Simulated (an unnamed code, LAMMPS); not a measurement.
**Amorphous Hg30S30 (60 atoms), the geometry as built**

60 atoms (30 Hg, 30 S) placed at random at 7.35 g/cm³, melted at 2500 K for 10 ps at fixed volume with the Stillinger-Weber II-VI potential (Zhou et al., Phys. Rev. B 88, 085309 (2013)). Quenched from 2500 K to 300 K at 5 K/ps and fixed volume, held 5 ps, then minimised at fixed cell.

Geometry: the geometry as built. Computed with the unnamed code: Kohn-Sham DFT, PBE, PAW (set soft_2, large core), plane waves; cutoff 420 eV, Γ point, gaussian smearing of 0.025 eV; density 7.35 g/cm³.

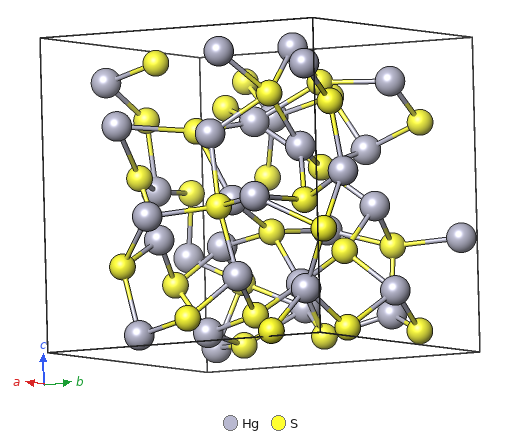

The structure (mercury light grey, sulfur yellow). Some periodic images of atoms are drawn too.

Cell vectors (Å):

```
11.639 0.000 0.000
0.000 11.639 0.000
0.000 0.000 11.639
```

Positions (Å):

```
1 Hg 8.786 11.109 6.195
2 Hg 11.131 4.086 4.802
3 Hg 9.412 5.848 7.866
4 Hg 10.788 7.104 10.743
5 Hg 5.331 11.201 1.975
6 Hg 10.866 8.525 5.286
7 Hg 1.138 11.628 4.157
8 Hg 9.691 2.044 8.359
9 Hg 3.783 2.966 4.219
10 Hg 9.380 9.759 1.896
11 Hg 6.231 3.712 0.833
12 Hg 1.251 4.979 1.977
13 Hg 6.629 8.056 7.436
14 Hg 1.808 8.983 1.460
15 Hg 2.020 1.602 0.676
16 Hg 3.710 9.474 5.306
17 Hg 5.144 5.260 8.603
18 Hg 11.405 11.084 10.008
19 Hg 7.315 0.244 10.225
20 Hg 1.269 3.809 9.112
21 Hg 6.810 7.937 11.074
22 Hg 4.628 0.713 6.345
23 Hg 4.891 6.938 2.529
24 Hg 3.736 10.264 9.872
25 Hg 1.846 6.338 4.733
26 Hg 1.487 7.857 7.627
27 Hg 6.889 5.258 5.601
28 Hg 7.632 2.530 4.245
29 Hg 9.947 2.934 0.558
30 Hg 9.071 6.670 2.560
31 S 5.081 0.634 8.946
32 S 0.089 1.977 10.613
33 S 4.495 7.719 9.946
34 S 6.932 6.152 1.283
35 S 4.420 5.464 4.565
36 S 0.121 2.843 7.016
37 S 9.452 6.167 5.153
38 S 7.810 8.874 5.326
39 S 10.244 11.083 3.970
40 S 5.649 2.026 2.737
41 S 9.172 10.847 8.766
42 S 9.974 2.305 3.127
43 S 1.371 6.350 9.704
44 S 3.192 10.959 0.625
45 S 7.291 1.562 6.612
46 S 3.625 3.713 0.533
47 S 1.500 2.466 3.065
48 S 10.573 5.378 0.990
49 S 1.618 10.269 8.481
50 S 1.532 8.928 4.006
51 S 7.212 10.230 0.555
52 S 3.996 7.391 6.860
53 S 2.954 6.751 0.711
54 S 11.256 9.331 0.238
55 S 7.836 2.693 10.768
56 S 7.482 4.143 8.180
57 S 1.963 0.654 6.452
58 S 5.520 9.193 3.561
59 S 3.766 3.243 9.322
60 S 8.652 7.960 9.273
```

**Question.** What force acts on each atom?

Columns: atom, fx, fy, fz (forces in eV/Å).

```
1 -0.370 0.034 -0.217
2 -0.264 -0.234 -0.012
3 -0.222 -0.018 0.389
4 0.181 -0.212 -0.451
5 -0.072 0.269 0.314
6 -0.390 0.400 -0.021
7 -0.337 0.297 0.099
8 -0.098 -0.225 -0.226
9 -0.354 0.098 -0.275
10 -0.131 0.386 0.346
11 -0.168 -0.126 -0.398
12 0.587 0.310 -0.184
13 -0.196 0.137 -0.219
14 0.286 -0.656 -0.077
15 0.150 -0.020 -0.199
16 0.281 0.072 0.023
17 0.031 -0.025 0.304
18 0.071 0.036 0.001
19 -0.237 0.099 -0.017
20 0.193 0.608 -0.249
21 -0.287 -0.171 -0.175
22 -0.050 0.127 0.224
23 -0.612 0.233 -0.361
24 0.344 0.056 -0.311
25 -0.301 -0.562 -0.204
26 -0.059 -0.132 0.493
27 -0.222 -0.265 0.277
28 0.844 -0.531 0.063
29 -0.538 -0.369 0.425
30 -0.087 0.101 0.419
31 -0.012 -0.515 0.156
32 0.330 -0.346 0.334
33 0.261 0.102 0.382
34 0.103 -0.151 0.030
35 0.500 -0.619 0.520
36 -0.364 -0.005 -0.179
37 0.400 -0.410 -0.148
38 -0.118 -0.157 0.361
39 -0.084 -0.478 0.112
40 0.136 -0.485 -0.101
41 0.138 0.693 -0.088
42 -0.813 0.685 0.308
43 -0.447 -0.373 -0.456
44 0.063 0.455 0.158
45 -0.330 -0.512 -1.047
46 -0.199 -0.283 -1.235
47 0.590 -0.015 0.494
48 0.265 0.143 -0.010
49 -0.251 -0.001 -0.728
50 -0.216 0.192 -0.132
51 0.421 -0.092 -0.043
52 0.398 0.399 0.174
53 -0.079 0.450 0.584
54 -0.199 0.144 0.072
55 0.393 0.086 0.161
56 -0.501 0.967 -0.529
57 1.022 -0.029 -0.164
58 0.149 0.284 0.297
59 0.063 0.125 1.304
60 0.409 0.031 -0.366
```

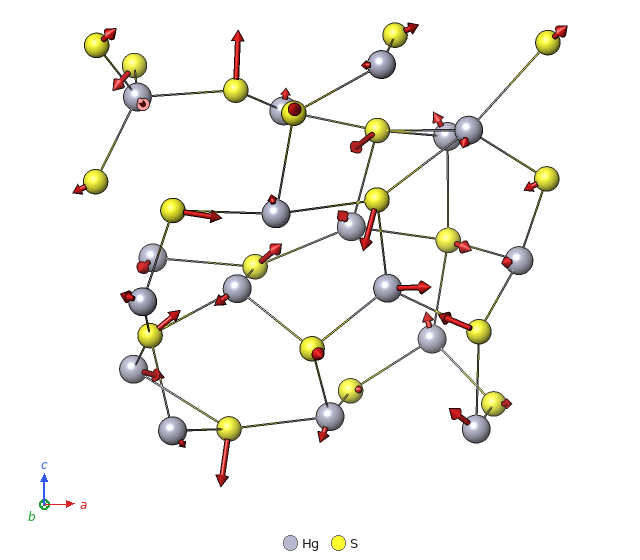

The forces as arrows, the longest 1.31 eV/Å. Drawn is a slice 7 Å thick, seen along the normal of the ac plane.

The quench rate of 5 K/ps is many orders above laboratory rates, so the cell is likely richer in defects and strain than a real sample. The network of bonds at the start is that of the classical potential that made the cell, and needn't be the one that DFT or experiment would give. Only the Γ point is sampled, in a cell whose shortest periodic width is 12 Å.

The r.m.s. force component is 0.365 eV/Å; the longest force, 1.31 eV/Å, acts on S59.

The run (unnamed code, SCF, PBE, HgS, 60 atoms, k-mesh 1×1×1, cutoff 420 eV) took 18 s on 4 threads of Arm Neoverse V1, shared host.

[Logs are printed without paths, hosts, clocks, repeated set-up lines and the standing remarks that a program may print on its own settings, such as how far it seeks lower states.]

[Hosts, paths, dates, database ids (printed as entryN), source tags and the programs' standing remarks are cut or masked in the printed files.]
